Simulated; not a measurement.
# 1T-CdI₂ bilayer: simulated valence spectra at two photon energies

1T-CdI₂ bilayer, a = 4.244 Å in the plane. Calculated with the PBE functional (a plane-wave cutoff of 420 eV and 6 × 6 × 1 k-points). Each shell's density of states is weighted with its atomic cross section and its angular factor (unpolarised light, analyser at 90°) and broadened (Gaussian of 0.35 eV, Lorentzian of 0.05 eV growing by 0.03 eV per eV of depth). Atoms further below the surface count less.

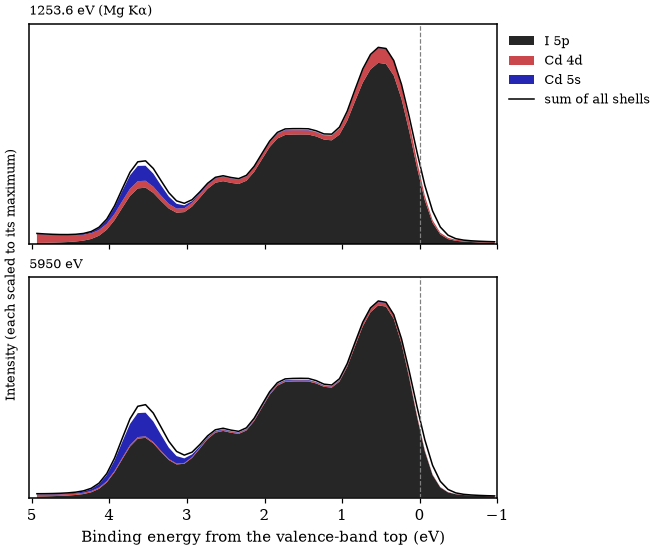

At 1253.6 eV the plotted intensity is mainly I 5p (87 %). At 5950 eV the plotted intensity is nearly all I 5p (91 %). Between 1253.6 and 5950 eV the cross section per electron falls by a factor of 130 for Cd 4d and of 27 for I 5p. Other strong lines lie outside the plot: Cd 4d at 7.4 eV and I 5s at 11.4 eV. Measured levels of such inner shells lie deeper. Spin–orbit coupling, left out here, splits the Cd 4d line.

Kohn–Sham levels stand in for ionisation energies here, which is an approximation. The run has no spin–orbit coupling, which matters for I.

The run (SCF, states at listed k-points, fields at the nuclei and DOS, PBE, CdI2, 6 atoms, k-mesh 6×6×1, cutoff 420 eV) took 14 s on 4 threads of Intel Xeon Platinum 8488C (Sapphire Rapids), shared host.
